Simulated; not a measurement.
# Spectral function of monolayer PdS₂

A single sheet of PdS₂, cut from the crystal (space group Pbca), with relaxed atoms (a = 5.358 Å and b = 5.471 Å in the plane). On the left, the states along lines of the zone; on the right, cuts at fixed wave vector, each scaled to its own maximum. Calculated with the PBEsol functional (a plane-wave cutoff of 420 eV and 6 × 6 × 1 k-points). Zero is the highest filled state on the path.

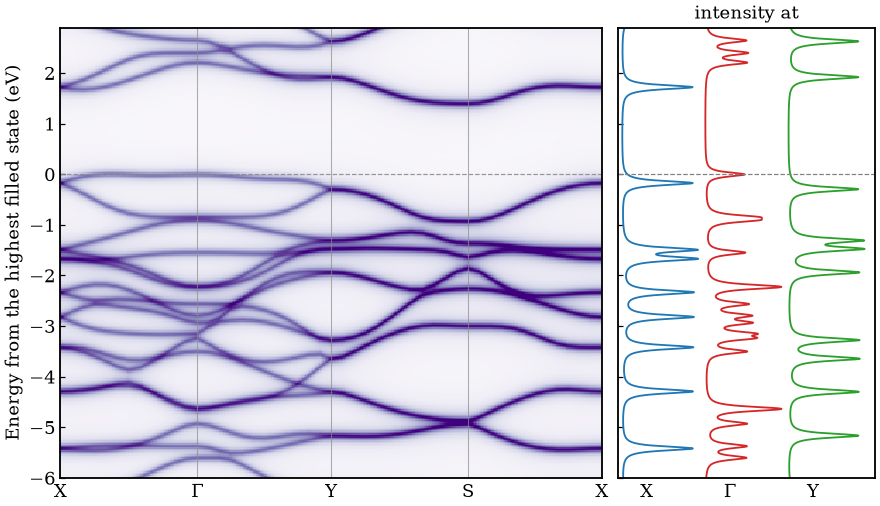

The highest filled state on the path lies at Γ, the lowest empty one at S: an indirect gap of 1.39 eV, with 1.70 eV for the smallest vertical step, between X and Γ, about 25 % of the way from X. The curve at X has its uppermost filled peaks at −0.18 and −1.50 eV.

For this picture levels are drawn 100 meV wide (full width at half height), and joined by number between the computed points, so a crossing can look like a narrow gap; dark means much weight. No photoemission matrix elements are included. Photoemission itself sees only the part below zero. Whether PdS₂ takes this crystal structure at room conditions isn't tested here. Gaps from this functional are too small as a rule. Spin–orbit coupling is left out.

Measured cost: 8.7 s on 4 threads of AMD EPYC 9R14 (Zen 4), shared host (SCF, states at listed k-points, fields at the nuclei and DOS, PBEsol, PdS2, 6 atoms, k-mesh 6×6×1, cutoff 420 eV).
